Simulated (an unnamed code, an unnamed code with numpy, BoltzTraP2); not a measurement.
## ZnCdSe2: Seebeck coefficient, 600 K against p-type doping, fitted and tested on a withheld row

System: ZnCdSe2, 1 Zn, 1 Cd and 2 Se in the cell, space group R3m. Cell as run: a = 7.216, b = 7.216, c = 7.216 Å, angles 33.3, 33.3, 33.3°, 4 atoms. From the study “ZnCdSe2: band edges, effective masses and transport”.

Method: DFT PBEsol, scalar-relativistic, plane waves, PAW (unnamed code). Settings shared by all rows: cutoff 420 eV. Semilocal functionals usually give gaps that are too small, and light masses that are too light along with them. Spin–orbit coupling is left out, which can shift and split bands of the heavier elements.

Boltzmann transport in rigid bands with a constant relaxation time, without phonon drag. Mean of the diagonal.

Computed values, one withheld:

```
p-type doping (cm⁻³)  Seebeck coefficient, 600 K (μV/K)
            1.000e17                              158.5
            1.000e18                              628.4
            3.000e18                              548.9
            1.000e19                              447.5
            3.000e19                                  ?
            1.000e20                              255.9
            3.000e20                              175.5
            1.000e21                              108.2
```

Q: What Seebeck coefficient, 600 K should the row at p-type doping = 3.000e19 cm⁻³ hold? Fit a suitable law to the other rows.

**Law.** For a non-degenerate semiconductor the Seebeck coefficient moves by (k/e) ln 10 = 198 μV/K for each decade of carriers, a straight line in log10 n. Only rows with |S| over 200 μV/K (a picked bound, near the onset of degeneracy) and past any maximum of |S| are used. In symbols, S = c0 + c1 log10 n, with Seebeck coefficient, 600 K in μV/K.

**Fit.** Least squares on 3 rows: the means are 19.159 for log10 n and 417.433 for the value; the sums about the means are Sxx = 1.19769 and Sxy = -230.29. So c1 = Sxy/Sxx = -192.279 and c0 = 417.433 − c1 × 19.159 = 4101.32.

```csv
p-type doping (cm⁻³),log10 n,computed,fit,computed − fit
3.000e18,18.477,548.9,548.58,0.32
1.000e19,19,447.5,448.02,-0.52
1.000e20,20,255.9,255.74,0.16
```

The slope is -192 μV/K a decade, 97 % of the non-degenerate 198.

**Prediction.** At p-type doping = 3.000e19 cm⁻³, log10 n = 19.477, so the law predicts 356.30 μV/K. The computed value is 354.4 μV/K, 1.90 below the prediction (0.5 % of it). The row lies between fitted rows, so this is an interpolation.

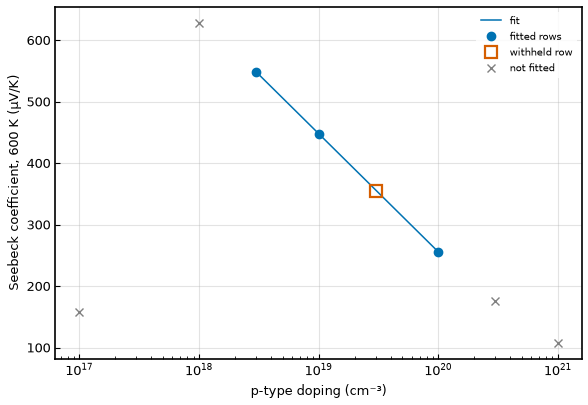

The rows, the fitted law and the withheld row.

Wall times in the study that this comes from, which may hold more runs than are used here (unnamed code, PBEsol, ZnCdSe2, 4 atoms, cutoff 420 eV), all on 2 threads of Intel Xeon Platinum 8259CL at 2.50GHz (Skylake/Cascade Lake), shared host:

| run | k-mesh | dense mesh | runs | wall time |
| --- | --- | --- | --- | --- |
| SCF | 6×6×6 | – | 1 | 5.2 s |
| cell relaxation | 12×12×12 | – | 2 | 1.8 to 3.1 min each |
| SCF, dense-mesh levels and bands, from a saved state | 12×12×12 | 18×18×18 | 1 | 80 s |
| SCF and states at listed k-points, from a saved state | 12×12×12 | – | 1 | 32 s |

[Launcher and loader lines and one remark on files are left out of these logs.]

[Logs are printed without paths, hosts, clocks, repeated set-up lines and the standing remarks that a program may print on its own settings, such as how far it seeks lower states.]

[Hosts, paths, dates, database ids (printed as entryN), source tags and the programs' standing remarks are cut or masked in the printed files.]
